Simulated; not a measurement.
# Neighbours in CsH, shell by shell

CsH, cubic, space group Pm3̄m (No. 221), a = 3.639 Å. This is the relaxed structure, by LDA.

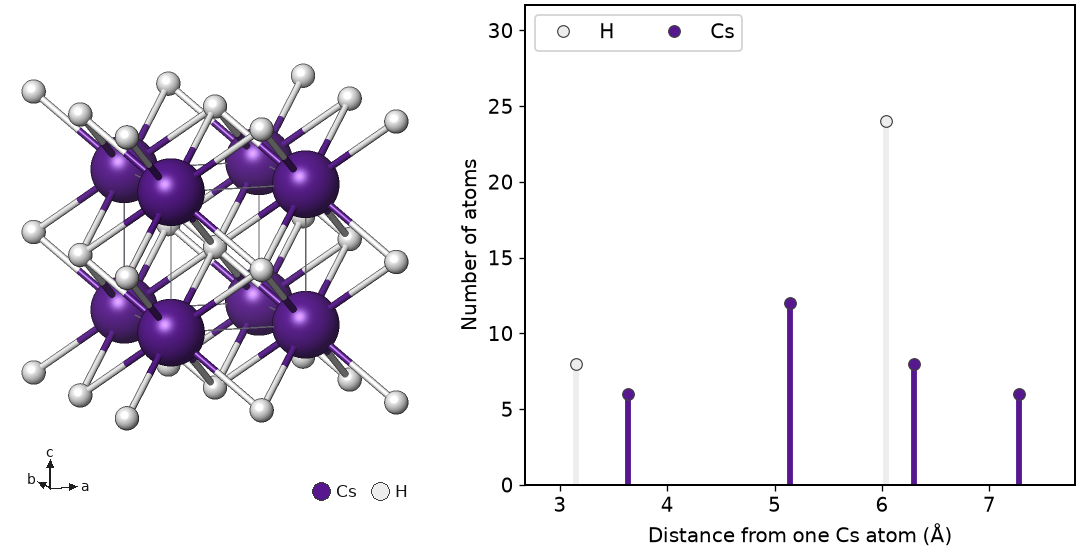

Counting outward from one Cs, the atoms come in shells: 8 H at 3.15 Å, 6 Cs at 3.64 Å, 12 Cs at 5.15 Å and 24 H at 6.03 Å. A pair distribution function has its peaks at these distances, each broadened by the atoms' motion. The nearest other Cs atoms lie 3.64 Å away, 1.15 times as far as the first shell.

| distance (Å) | element | atoms |
| --- | --- | --- |
| 3.151 | H | 8 |
| 3.639 | Cs | 6 |
| 5.146 | Cs | 12 |
| 6.034 | H | 24 |
| 6.302 | Cs | 8 |
| 7.277 | Cs | 6 |

Whether CsH takes this structure at room conditions isn't tested here.

Run time: 1.2 s on 4 threads of Arm Neoverse V1, shared host (cell relaxation, LDA, CsH, 2 atoms, k-mesh 8×8×8, cutoff 420 eV).
